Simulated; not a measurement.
**Run report: CuCl2 (charge −1), single-point calculation**

CuCl2, charge −1, computed with RKS BLYP-D4/def2-TZVPD.

The geometry comes from this level: B3LYP-D4/def2-TZVPD.

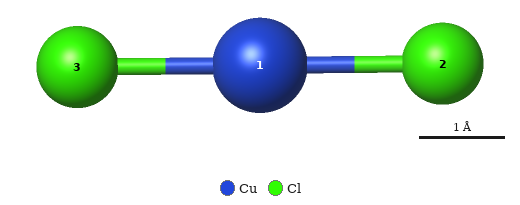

**Figure 1.** The structure (ball-and-stick view, seen at a tilt; atoms are numbered from 1 in the order of the input). Sticks mark near contacts.

### Input
```yaml
crystal:
  periodic: [false, false, false]
  atoms:
    - {symbol: Cu, position_ang: [0.000014, 0.000008, -0.000001]}
    - {symbol: Cl, position_ang: [-0.016089, -0.020383, 2.157240]}
    - {symbol: Cl, position_ang: [0.016075, 0.020375, -2.157249]}
basis:
  gaussian: {orbitals: def2-TZVPD, initial_orbitals: start.molden}
total_charge: -1
hamiltonian: {xc: {name: BLYP}, dispersion: d4}
scf: {omitted_lower_state_checks: [starts]}
output: {orbitals: {seedname: orbitals}}
```

Run as:
```bash
dft run in.yaml --threads 4 --pin off --events-out ev --progress --plain --max-ram 3916MiB
```

### What the program printed
```
Functional definition: BLYP
  name "BLYP"
  cite "Becke, Phys. Rev. A 38, 3098 (1988) doi:10.1103/PhysRevA.38.3098"
  cite "Lee, Yang & Parr, Phys. Rev. B 37, 785 (1988) doi:10.1103/PhysRevB.37.785"
  parameter beta = 0.0042
  parameter a = 0.04918
  parameter b = 0.132
  parameter c = 0.2533
  parameter d = 0.349
  exchange = b88_x(beta = beta)
  correlation = lyp_c(a = a, b = b, c = c, d = d)
these checks for a lower state are left out or cut short: starts
1029 factors; their error is unknown
mean field evaluation 1: about -69695.3088 eV, gradient 1.7e1 eV
mean field evaluation 2: about -69695.5416 eV, gradient 3.7e-1 eV
mean field evaluation 4: about -69695.5197 eV, gradient 3.5e-2 eV
mean field -69695.51972482 eV, -2561.2631085672 hartree, gradient 1.5e-5 eV, S^2 0.000000; 0 other end points of the search recorded, 0 dependent functions left out
reference -69695.52000063 eV, -2561.2631187031 hartree; 32, 32 occupied and 108, 108 virtual orbitals, 1029 factors
Total energy: -69695.67791173 eV, -2561.2689218287 hartree
Checks for a lower state left out: starts
```

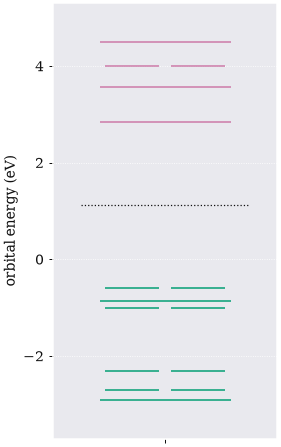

**Figure 2.** Orbital energies near the frontier; the dotted line parts filled from empty levels, and levels within 0.02 eV of each other stand side by side. Highest filled −0.59 eV, lowest empty 2.85 eV, 3.44 eV apart.

### Key numbers

- outcome: converged
- total energy: −69695.6779 eV
- mean-field energy: −69695.5200 eV
- dispersion energy: −0.1579 eV
- SCF solution under orbital rotations: stable
- HOMO: −0.59 eV
- LUMO: 2.85 eV
- hardware: 4 threads of Arm Neoverse V2, 23 GiB of memory available, shared host
- wall time: 1 s (CPU time 3.6 s)
- peak memory: 0.19 GiB
